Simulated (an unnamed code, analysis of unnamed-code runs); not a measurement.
# AlN (P6_3mc): the host for defect calculations, part 3 of 3

Aim: the runs on the perfect crystal AlN (P6_3mc) that a defect calculation needs first.

unnamed code; plane-wave PAW DFT, LDA; relaxation of the host's cell and atoms (the session's first sound run).

So far: Set-up; Host cell relaxation; Primitive cell on a dense mesh; Self-consistent run; Defect free supercell relaxed from its symmetric sites.

## Step 6: Defect free supercell relaxed from displaced atoms

This step: plane-wave PAW DFT, LDA; relaxation of the defect-free supercell from random displacements, a test of the host's stability (unnamed code).

Contents of pristine.rattled/input.yaml:

```yaml
crystal:
  lattice:
    - [9.2663134226, 5.3499085489, 0.0]
    - [-9.2663134226, 5.3499085489, 0.0]
    - [0.0, 0.0, 9.8865429035]
  atoms:
    - { symbol: Al, position: [0.0, 0.1666666666, 0.2485037748] }
    - { symbol: Al, position: [0.1666666666, 0.0, 0.2485037748] }
    - { symbol: Al, position: [0.3333333334, 0.3333333334, 0.2485037748] }
    - { symbol: Al, position: [0.0, 0.3333333334, 0.4985037748] }
    - { symbol: Al, position: [0.1666666666, 0.1666666666, 0.4985037748] }
    - { symbol: Al, position: [0.3333333334, 0.0, 0.4985037748] }
    - { symbol: "N", position: [0.0, 0.3333333334, 0.1894962252] }
    - { symbol: "N", position: [0.1666666666, 0.1666666666, 0.1894962252] }
    - { symbol: "N", position: [0.3333333334, 0.0, 0.1894962252] }
    - { symbol: "N", position: [0.0, 0.1666666666, 0.4394962252] }
    - { symbol: "N", position: [0.1666666666, 0.0, 0.4394962252] }
    - { symbol: "N", position: [0.3333333334, 0.3333333334, 0.4394962252] }
    - { symbol: Al, position: [0.0, 0.1666666666, 0.7485037748] }
    - { symbol: Al, position: [0.1666666666, 0.0, 0.7485037748] }
    - { symbol: Al, position: [0.3333333334, 0.3333333334, 0.7485037748] }
    - { symbol: Al, position: [0.0, 0.3333333334, 0.9985037748] }
    - { symbol: Al, position: [0.1666666666, 0.1666666666, 0.9985037748] }
    - { symbol: Al, position: [0.3333333334, 0.0, 0.9985037748] }
    - { symbol: "N", position: [0.0, 0.3333333334, 0.6894962252] }
    - { symbol: "N", position: [0.1666666666, 0.1666666666, 0.6894962252] }
    - { symbol: "N", position: [0.3333333334, 0.0, 0.6894962252] }
    - { symbol: "N", position: [0.0, 0.1666666666, 0.9394962252] }
    - { symbol: "N", position: [0.1666666666, 0.0, 0.9394962252] }
    - { symbol: "N", position: [0.3333333334, 0.3333333334, 0.9394962252] }
    - { symbol: Al, position: [0.0, 0.6666666666, 0.2485037748] }
    - { symbol: Al, position: [0.1666666666, 0.5, 0.2485037748] }
    - { symbol: Al, position: [0.3333333334, 0.8333333333, 0.2485037748] }
    - { symbol: Al, position: [0.0, 0.8333333333, 0.4985037748] }
    - { symbol: Al, position: [0.1666666666, 0.6666666666, 0.4985037748] }
    - { symbol: Al, position: [0.3333333334, 0.5, 0.4985037748] }
    - { symbol: "N", position: [0.0, 0.8333333333, 0.1894962252] }
    - { symbol: "N", position: [0.1666666666, 0.6666666666, 0.1894962252] }
    - { symbol: "N", position: [0.3333333334, 0.5, 0.1894962252] }
    - { symbol: "N", position: [0.0, 0.6666666666, 0.4394962252] }
    - { symbol: "N", position: [0.1666666666, 0.5, 0.4394962252] }
    - { symbol: "N", position: [0.3333333334, 0.8333333333, 0.4394962252] }
    - { symbol: Al, position: [0.0, 0.6666666666, 0.7485037748] }
    - { symbol: Al, position: [0.1666666666, 0.5, 0.7485037748] }
    - { symbol: Al, position: [0.3333333334, 0.8333333333, 0.7485037748] }
    - { symbol: Al, position: [0.0, 0.8333333333, 0.9985037748] }
    - { symbol: Al, position: [0.1666666666, 0.6666666666, 0.9985037748] }
    - { symbol: Al, position: [0.3333333334, 0.5, 0.9985037748] }
    - { symbol: "N", position: [0.0, 0.8333333333, 0.6894962252] }
    - { symbol: "N", position: [0.1666666666, 0.6666666666, 0.6894962252] }
    - { symbol: "N", position: [0.3333333334, 0.5, 0.6894962252] }
    - { symbol: "N", position: [0.0, 0.6666666666, 0.9394962252] }
    - { symbol: "N", position: [0.1666666666, 0.5, 0.9394962252] }
    - { symbol: "N", position: [0.3333333334, 0.8333333333, 0.9394962252] }
    - { symbol: Al, position: [0.5, 0.1666666666, 0.2485037748] }
    - { symbol: Al, position: [0.6666666666, 0.0, 0.2485037748] }
    - { symbol: Al, position: [0.8333333333, 0.3333333334, 0.2485037748] }
    - { symbol: Al, position: [0.5, 0.3333333334, 0.4985037748] }
    - { symbol: Al, position: [0.6666666666, 0.1666666666, 0.4985037748] }
    - { symbol: Al, position: [0.8333333333, 0.0, 0.4985037748] }
    - { symbol: "N", position: [0.5, 0.3333333334, 0.1894962252] }
    - { symbol: "N", position: [0.6666666666, 0.1666666666, 0.1894962252] }
    - { symbol: "N", position: [0.8333333333, 0.0, 0.1894962252] }
    - { symbol: "N", position: [0.5, 0.1666666666, 0.4394962252] }
    - { symbol: "N", position: [0.6666666666, 0.0, 0.4394962252] }
    - { symbol: "N", position: [0.8333333333, 0.3333333334, 0.4394962252] }
    - { symbol: Al, position: [0.5, 0.1666666666, 0.7485037748] }
    - { symbol: Al, position: [0.6666666666, 0.0, 0.7485037748] }
    - { symbol: Al, position: [0.8333333333, 0.3333333334, 0.7485037748] }
    - { symbol: Al, position: [0.5, 0.3333333334, 0.9985037748] }
    - { symbol: Al, position: [0.6666666666, 0.1666666666, 0.9985037748] }
    - { symbol: Al, position: [0.8333333333, 0.0, 0.9985037748] }
    - { symbol: "N", position: [0.5, 0.3333333334, 0.6894962252] }
    - { symbol: "N", position: [0.6666666666, 0.1666666666, 0.6894962252] }
    - { symbol: "N", position: [0.8333333333, 0.0, 0.6894962252] }
    - { symbol: "N", position: [0.5, 0.1666666666, 0.9394962252] }
    - { symbol: "N", position: [0.6666666666, 0.0, 0.9394962252] }
    - { symbol: "N", position: [0.8333333333, 0.3333333334, 0.9394962252] }
    - { symbol: Al, position: [0.5, 0.6666666666, 0.2485037748] }
    - { symbol: Al, position: [0.6666666666, 0.5, 0.2485037748] }
    - { symbol: Al, position: [0.8333333333, 0.8333333333, 0.2485037748] }
    - { symbol: Al, position: [0.5, 0.8333333333, 0.4985037748] }
    - { symbol: Al, position: [0.6666666666, 0.6666666666, 0.4985037748] }
    - { symbol: Al, position: [0.8333333333, 0.5, 0.4985037748] }
    - { symbol: "N", position: [0.5, 0.8333333333, 0.1894962252] }
    - { symbol: "N", position: [0.6666666666, 0.6666666666, 0.1894962252] }
    - { symbol: "N", position: [0.8333333333, 0.5, 0.1894962252] }
    - { symbol: "N", position: [0.5, 0.6666666666, 0.4394962252] }
    - { symbol: "N", position: [0.6666666666, 0.5, 0.4394962252] }
    - { symbol: "N", position: [0.8333333333, 0.8333333333, 0.4394962252] }
    - { symbol: Al, position: [0.5, 0.6666666666, 0.7485037748] }
    - { symbol: Al, position: [0.6666666666, 0.5, 0.7485037748] }
    - { symbol: Al, position: [0.8333333333, 0.8333333333, 0.7485037748] }
    - { symbol: Al, position: [0.5, 0.8333333333, 0.9985037748] }
    - { symbol: Al, position: [0.6666666666, 0.6666666666, 0.9985037748] }
    - { symbol: Al, position: [0.8333333333, 0.5, 0.9985037748] }
    - { symbol: "N", position: [0.5, 0.8333333333, 0.6894962252] }
    - { symbol: "N", position: [0.6666666666, 0.6666666666, 0.6894962252] }
    - { symbol: "N", position: [0.8333333333, 0.5, 0.6894962252] }
    - { symbol: "N", position: [0.5, 0.6666666666, 0.9394962252] }
    - { symbol: "N", position: [0.6666666666, 0.5, 0.9394962252] }
    - { symbol: "N", position: [0.8333333333, 0.8333333333, 0.9394962252] }
basis:
  ecutwfc: 420
  xc_grid: 2
hamiltonian:
  xc: lda
kpoints:
  mp_grid: { grid: [1, 1, 1] }
scf:
  occupations: { method: fermi_dirac, width: 0.01 }
  max_iter: 80
output:
  forces: true
relax:
  f_tol: 0.01
  max_steps: 120
  random_displacement: { amplitude: 0.08, seed: 57 }
checkpoint:
  write: "../pristine.rattled.run"
  compress: false
  write_wavefunctions: false
  write_every: 100000
```

Started as:

```bash
dft run input.yaml --threads 4 --pin off --max-ram 7536MiB --backend cpu --events-out ev --progress --plain --runs-dir out
```

Numbers of over 12 decimals in the logs are rounded to 6 here.

The program printed:

```text
[...]
Crystal: 96 atoms, lattice volume = 980.230 Å³
Basis set: ecut = 420 eV, 19239 PW (Γ), exchange–correlation on 144×144×144 points (8 copies of the dense FFT grid, shifted against one another)
Bands: 288, of which v1, the nominal top of the filled ones, is band 192 counted from 1 (191 counted from 0)
Symmetry: 1 space group operations
k-points: 1
[...]
SCF iter   1: F=—  HF=-42705.863083 eV  |F-HF|=—  |Δ(HF+E_count)|=         —  Δρ=8.97e-3  dr2=9.01e-1  ethr=1.77e-3  ⟨swp⟩=6.0  Hψ=1326  notcnv=0  defer=44
[...]
SCF iter   6: F=-42705.564014 eV  HF=-42705.564015 eV  |F-HF|=6.22e-7  |Δ(HF+E_count)|=   1.44e-5  Δρ=1.41e-5  dr2=1.30e-6  ethr=6.51e-10  ⟨swp⟩=3.0  Hψ=836  notcnv=0
SCF 1 converged in 6 iterations: F = -42705.564014 eV  dr2 = 1.30e-6
[...]
relax step   1: F+E_penalty+E_count = -42705.56401400 eV  Δ(F+E_penalty+E_count) = +0.000e0 eV  max|allowed force component| = 4.261e0 eV/Å  Δτ_max = 0.0000 Å  (6 SCF iters, dr2 threshold 2.50e-6 eV, accepted)
[...]
relax step   2: F+E_penalty+E_count = -42710.35976362 eV  Δ(F+E_penalty+E_count) = -4.796e0 eV  max|allowed force component| = 2.129e0 eV/Å  Δτ_max = 0.0835 Å  (6 SCF iters, dr2 threshold 1.00e-4 eV, accepted)
relax step   3: F+E_penalty+E_count = -42712.71566973 eV  Δ(F+E_penalty+E_count) = -2.356e0 eV  max|allowed force component| = 2.429e-2 eV/Å  Δτ_max = 0.0765 Å  (6 SCF iters, dr2 threshold 1.00e-4 eV, accepted)
relax step   4: F+E_penalty+E_count = -42712.71567487 eV  Δ(F+E_penalty+E_count) = -5.139e-6 eV  max|allowed force component| = 2.419e-2 eV/Å  Δτ_max = 0.0000 Å  (4 SCF iters, accepted)
SCF iter   1: F=—  HF=-42712.715246 eV  |F-HF|=—  |Δ(HF+E_count)|=         —  Δρ=1.61e-4  dr2=2.74e-4  ethr=1.67e-6  ⟨swp⟩=2.0  Hψ=532  notcnv=0  defer=87
[...]
SCF iter   5: F=-42712.716109 eV  HF=-42712.716109 eV  |F-HF|=1.35e-8  |Δ(HF+E_count)|=   5.25e-8  Δρ=1.42e-6  dr2=2.01e-8  ethr=2.60e-11  ⟨swp⟩=3.0  Hψ=676  notcnv=0
SCF 5 converged in 5 iterations: F = -42712.716109 eV  dr2 = 2.01e-8
relax step   5: F+E_penalty+E_count = -42712.71610914 eV  Δ(F+E_penalty+E_count) = -4.343e-4 eV  max|allowed force component| = 4.334e-4 eV/Å  Δτ_max = 0.0024 Å  (5 SCF iters, accepted)
SCF converged after 5 iterations
Free energy (F): -42712.716109 eV
[...]
Internal energy: -42712.716109 eV  (E = F + TS)
E sigma→0 (E₀):  -42712.716109 eV
Fermi energy:    9.315359 eV
[...]
--- Forces (eV/Å), atoms counted from 1 ---
  atom   1  Al    -0.00008521     0.00002345     0.00004990
  atom   2  Al     0.00009861    -0.00020980     0.00016280
  atom   3  Al     0.00018356     0.00009963    -0.00032084
  atom   4  Al    -0.00019685    -0.00002299     0.00007898
  atom   5  Al     0.00007598     0.00009523    -0.00009555
  atom   6  Al    -0.00006122    -0.00003769    -0.00017823
  atom   7  N      0.00000695     0.00003608    -0.00023425
  atom   8  N      0.00004785     0.00002652     0.00006591
  atom   9  N     -0.00003347     0.00008088     0.00001264
  atom  10  N      0.00006031     0.00009450    -0.00000047
  atom  11  N      0.00004017    -0.00010901     0.00013419
  atom  12  N      0.00014875     0.00013102    -0.00017260
  atom  13  Al    -0.00006423    -0.00001786    -0.00010366
  atom  14  Al    -0.00010400    -0.00008070    -0.00017381
  atom  15  Al     0.00007953    -0.00021699    -0.00019115
  atom  16  Al     0.00002572     0.00007973    -0.00003587
  atom  17  Al     0.00004506    -0.00002224    -0.00025125
  atom  18  Al    -0.00012508    -0.00000584     0.00018724
  atom  19  N      0.00001523    -0.00004924     0.00003456
  atom  20  N     -0.00002920     0.00003128     0.00022239
  atom  21  N     -0.00010086     0.00004934     0.00007775
  atom  22  N      0.00017628    -0.00015825     0.00002081
  atom  23  N     -0.00007021     0.00005623    -0.00010384
  atom  24  N     -0.00006765     0.00005271    -0.00007052
  atom  25  Al    -0.00008965     0.00004350     0.00003195
  atom  26  Al     0.00000102     0.00000493     0.00016689
  atom  27  Al     0.00007295    -0.00000659     0.00017729
  atom  28  Al    -0.00008803     0.00014214     0.00009603
  atom  29  Al    -0.00009590     0.00010054    -0.00000169
  atom  30  Al     0.00000008     0.00004195    -0.00043328
  atom  31  N      0.00006921     0.00010534    -0.00000870
  atom  32  N      0.00011127    -0.00017127     0.00001142
  atom  33  N     -0.00038655    -0.00010557    -0.00004034
  atom  34  N     -0.00011195     0.00014364     0.00016849
  atom  35  N      0.00016963    -0.00010362     0.00008932
  atom  36  N      0.00006022     0.00008262    -0.00009166
  atom  37  Al    -0.00000569    -0.00010362     0.00002916
  atom  38  Al     0.00001729     0.00015128    -0.00024344
  atom  39  Al     0.00023438    -0.00002413     0.00014864
  atom  40  Al     0.00005513    -0.00008683     0.00002460
[...]
atom  85  Al     0.00002281    -0.00007210    -0.00012494
  atom  86  Al     0.00013347     0.00021106    -0.00019728
  atom  87  Al    -0.00004183    -0.00003350     0.00014845
  atom  88  Al     0.00003713     0.00020730    -0.00007589
  atom  89  Al     0.00005187    -0.00002440    -0.00000208
  atom  90  Al     0.00001267     0.00014712     0.00007976
  atom  91  N      0.00001091    -0.00003187     0.00020297
  atom  92  N      0.00001568    -0.00004863     0.00002099
  atom  93  N      0.00001529     0.00013186     0.00026520
  atom  94  N     -0.00001173    -0.00018296    -0.00028878
  atom  95  N      0.00006785     0.00000437    -0.00002124
  atom  96  N      0.00001633    -0.00002821     0.00000672
  max |Σ_I F_I| component: 2.57e-5 eV/Å
--- Relaxed structure (5 steps of the walk, 5 accepted, 0 SCFs on fresh bases) ---
  F+E_penalty+E_count = -42712.71610914 eV   max|allowed force component| = 4.334e-4 eV/Å
  atoms:
    - { symbol: Al, position: [-0.000220, 0.166745, 0.249020] }
    - { symbol: Al, position: [0.166450, 8.134093504286177e-5, 0.249017] }
    - { symbol: Al, position: [0.333113, 0.333413, 0.249026] }
    - { symbol: Al, position: [-0.000217, 0.333413, 0.499018] }
    - { symbol: Al, position: [0.166446, 0.166745, 0.499021] }
    - { symbol: Al, position: [0.333115, 8.04822922964854e-5, 0.499020] }
    - { symbol: N, position: [-0.000218, 0.333413, 0.190095] }
    - { symbol: N, position: [0.166448, 0.166747, 0.190093] }
    - { symbol: N, position: [0.333115, 7.948038233332455e-5, 0.190089] }
    - { symbol: N, position: [-0.000220, 0.166745, 0.440093] }
    - { symbol: N, position: [0.166450, 8.101116792157137e-5, 0.440090] }
    - { symbol: N, position: [0.333112, 0.333413, 0.440098] }
    - { symbol: Al, position: [-0.000217, 0.166747, 0.749020] }
    - { symbol: Al, position: [0.166449, 7.988254543175866e-5, 0.749021] }
    - { symbol: Al, position: [0.333116, 0.333414, 0.749022] }
    - { symbol: Al, position: [-0.000218, 0.333414, 0.999022] }
    - { symbol: Al, position: [0.166449, 0.166748, 0.999022] }
    - { symbol: Al, position: [0.333117, 7.97379212773286e-5, 0.999016] }
    - { symbol: N, position: [-0.000217, 0.333414, 0.690091] }
    - { symbol: N, position: [0.166449, 0.166746, 0.690093] }
    - { symbol: N, position: [0.333116, 8.069890520856493e-5, 0.690092] }
    - { symbol: N, position: [-0.000217, 0.166749, 0.940093] }
    - { symbol: N, position: [0.166449, 8.004517065283989e-5, 0.940093] }
    - { symbol: N, position: [0.333116, 0.333413, 0.940094] }
    - { symbol: Al, position: [-0.000219, 0.666745, 0.249017] }
    - { symbol: Al, position: [0.166450, 0.500081, 0.249018] }
    - { symbol: Al, position: [0.333113, 0.833413, 0.249018] }
    - { symbol: Al, position: [-0.000217, 0.833412, 0.499016] }
    - { symbol: Al, position: [0.166447, 0.666744, 0.499019] }
    - { symbol: Al, position: [0.333115, 0.500081, 0.499026] }
    - { symbol: N, position: [-0.000219, 0.833413, 0.190092] }
    - { symbol: N, position: [0.166448, 0.666747, 0.190090] }
    - { symbol: N, position: [0.333118, 0.500079, 0.190094] }
    - { symbol: N, position: [-0.000219, 0.666744, 0.440090] }
    - { symbol: N, position: [0.166450, 0.500081, 0.440091] }
    - { symbol: N, position: [0.333113, 0.833413, 0.440092] }
    - { symbol: Al, position: [-0.000219, 0.666746, 0.749018] }
    - { symbol: Al, position: [0.166447, 0.500079, 0.749024] }
    - { symbol: Al, position: [0.333115, 0.833413, 0.749016] }
    - { symbol: Al, position: [-0.000218, 0.833414, 0.999019] }
    - { symbol: Al, position: [0.166447, 0.666747, 0.999018] }
    - { symbol: Al, position: [0.333118, 0.500081, 0.999021] }
    - { symbol: N, position: [-0.000216, 0.833413, 0.690088] }
    - { symbol: N, position: [0.166447, 0.666744, 0.690093] }
    - { symbol: N, position: [0.333116, 0.500081, 0.690097] }
    - { symbol: N, position: [-0.000219, 0.666746, 0.940090] }
    - { symbol: N, position: [0.166449, 0.500080, 0.940096] }
    - { symbol: N, position: [0.333115, 0.833412, 0.940089] }
    - { symbol: Al, position: [0.499782, 0.166745, 0.249018] }
    - { symbol: Al, position: [0.666449, 7.979869310764665e-5, 0.249015] }
    - { symbol: Al, position: [0.833115, 0.333414, 0.249019] }
    - { symbol: Al, position: [0.499782, 0.333414, 0.499018] }
    - { symbol: Al, position: [0.666448, 0.166746, 0.499018] }
    - { symbol: Al, position: [0.833114, 7.969629271409318e-5, 0.499022] }
    - { symbol: N, position: [0.499780, 0.333412, 0.190098] }
    - { symbol: N, position: [0.666449, 0.166747, 0.190089] }
    - { symbol: N, position: [0.833115, 7.943388793862916e-5, 0.190089] }
    - { symbol: N, position: [0.499782, 0.166746, 0.440090] }
    - { symbol: N, position: [0.666450, 8.041914493778224e-5, 0.440088] }
    - { symbol: N, position: [0.833115, 0.333413, 0.440093] }
    - { symbol: Al, position: [0.499783, 0.166749, 0.749019] }
    - { symbol: Al, position: [0.666446, 7.782948640089327e-5, 0.749018] }
    - { symbol: Al, position: [0.833116, 0.333413, 0.749017] }
    - { symbol: Al, position: [0.499782, 0.333413, 0.999025] }
    - { symbol: Al, position: [0.666450, 0.166748, 0.999017] }
    - { symbol: Al, position: [0.833116, 8.037166143637364e-5, 0.999016] }
    - { symbol: N, position: [0.499781, 0.333414, 0.690090] }
    - { symbol: N, position: [0.666449, 0.166746, 0.690091] }
    - { symbol: N, position: [0.833115, 8.036704999403455e-5, 0.690094] }
    - { symbol: N, position: [0.499784, 0.166749, 0.940092] }
    - { symbol: N, position: [0.666447, 7.851697789396095e-5, 0.940091] }
    - { symbol: N, position: [0.833117, 0.333413, 0.940090] }
    - { symbol: Al, position: [0.499783, 0.666746, 0.249022] }
    - { symbol: Al, position: [0.666449, 0.500080, 0.249020] }
    - { symbol: Al, position: [0.833116, 0.833414, 0.249020] }
    - { symbol: Al, position: [0.499782, 0.833414, 0.499014] }
    - { symbol: Al, position: [0.666450, 0.666748, 0.499022] }
    - { symbol: Al, position: [0.833114, 0.500080, 0.499021] }
    - { symbol: N, position: [0.499780, 0.833412, 0.190094] }
    - { symbol: N, position: [0.666450, 0.666748, 0.190094] }
    - { symbol: N, position: [0.833113, 0.500078, 0.190089] }
    - { symbol: N, position: [0.499782, 0.666746, 0.440094] }
    - { symbol: N, position: [0.666448, 0.500081, 0.440092] }
    - { symbol: N, position: [0.833117, 0.833415, 0.440094] }
    - { symbol: Al, position: [0.499783, 0.666749, 0.749022] }
    - { symbol: Al, position: [0.666445, 0.500079, 0.749022] }
    - { symbol: Al, position: [0.833117, 0.833413, 0.749017] }
    - { symbol: Al, position: [0.499780, 0.833412, 0.999021] }
    - { symbol: Al, position: [0.666451, 0.666749, 0.999021] }
    - { symbol: Al, position: [0.833114, 0.500078, 0.999017] }
    - { symbol: N, position: [0.499781, 0.833413, 0.690088] }
    - { symbol: N, position: [0.666449, 0.666747, 0.690094] }
    - { symbol: N, position: [0.833112, 0.500079, 0.690092] }
    - { symbol: N, position: [0.499784, 0.666749, 0.940095] }
    - { symbol: N, position: [0.666446, 0.500080, 0.940094] }
    - { symbol: N, position: [0.833117, 0.833414, 0.940090] }
```

Run time: 24 s. Hardware: 4 threads of Arm Neoverse V1, shared host; peak memory 1 GiB; 90 s of CPU time.

Relaxation path:

| step | energy less that of the first step (eV) | largest force component (eV/Å) |
| --- | --- | --- |
| 1 | 0.0000 | 4.2609 |
| 2 | -4.7957 | 2.1293 |
| 3 | -7.1517 | 0.0243 |
| 4 | -7.1517 | 0.0242 |
| 5 | -7.1521 | 0.0004 |

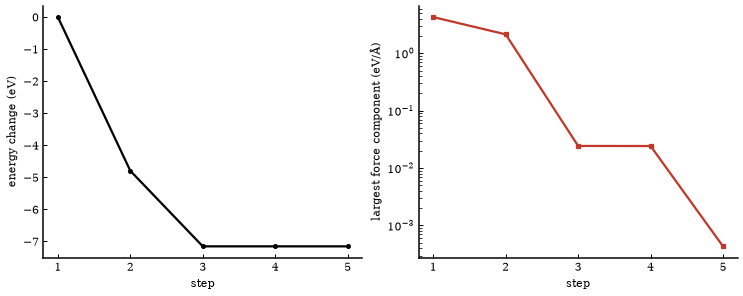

Energy and largest force along the relaxation.

The relaxation ends 75 meV an atom lower than the displaced start, with a largest force component of 4.3e-4 eV/Å.

## Step 7: Outcome

- primitive cell vectors, lengths: 3.089, 3.089, 4.943 Å
- supercell relaxed in its symmetry less the displaced and relaxed one: 0.000 eV
- energy an atom at the zone centre alone less that on the dense mesh: 0.004 eV

**Reading.** Step 2: The cell shrank by 2.4 % in volume. Step 6: The energy fell by 7.152 eV from the randomly displaced start; the atoms end within 0.005 Å of the sites as typed, once the mean shift is taken out. The displaced cell ends within 0.01 eV of the symmetric one relaxed in its symmetry, so no lower structure shows in this supercell. All at zero temperature.

[Logs are printed without paths, hosts, clocks, repeated set-up lines and the standing remarks that a program may print on its own settings, such as how far it seeks lower states.]

[Hosts, paths, dates, database ids (printed as entryN), source tags and the programs' standing remarks are cut or masked in the printed files.]

[Runs of the host that timed out are not shown.]

[For some hosts the program warned that the k-mesh of the response run may be too coarse for force constants and the static dielectric constant; such warnings are not always shown.]
